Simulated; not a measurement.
# Band structure of LaB₆

LaB₆ in the cubic space group Pm3̄m, with a = 4.157 Å. These bands were computed with PBEsol (a plane-wave cutoff of 420 eV and 8 × 8 × 8 k-points). Zero is the Fermi level.

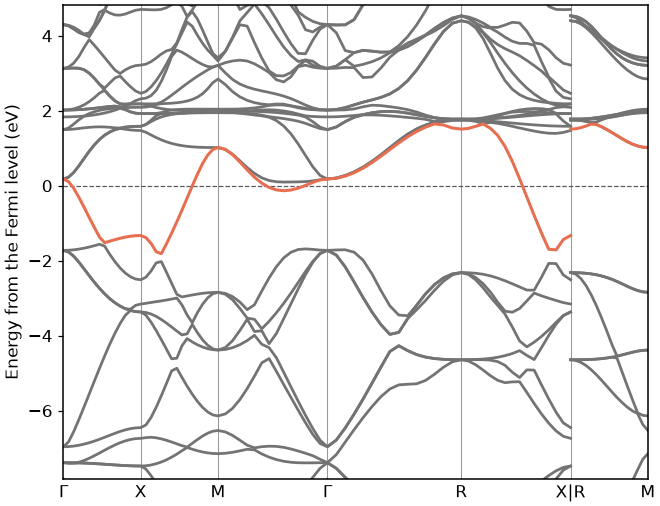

There is no gap: one band passes through the Fermi level on the path. It runs from −1.81 eV between X and M (about 27 % of the way from X) to 1.65 eV between R and Γ (about 20 % of the way from R).

Measured cost: 9.7 s on 2 threads of Arm Neoverse V2, shared host (SCF, bands and DOS, PBEsol, LaB6, 7 atoms, k-mesh 8×8×8, cutoff 420 eV, dense mesh 14×14×14).
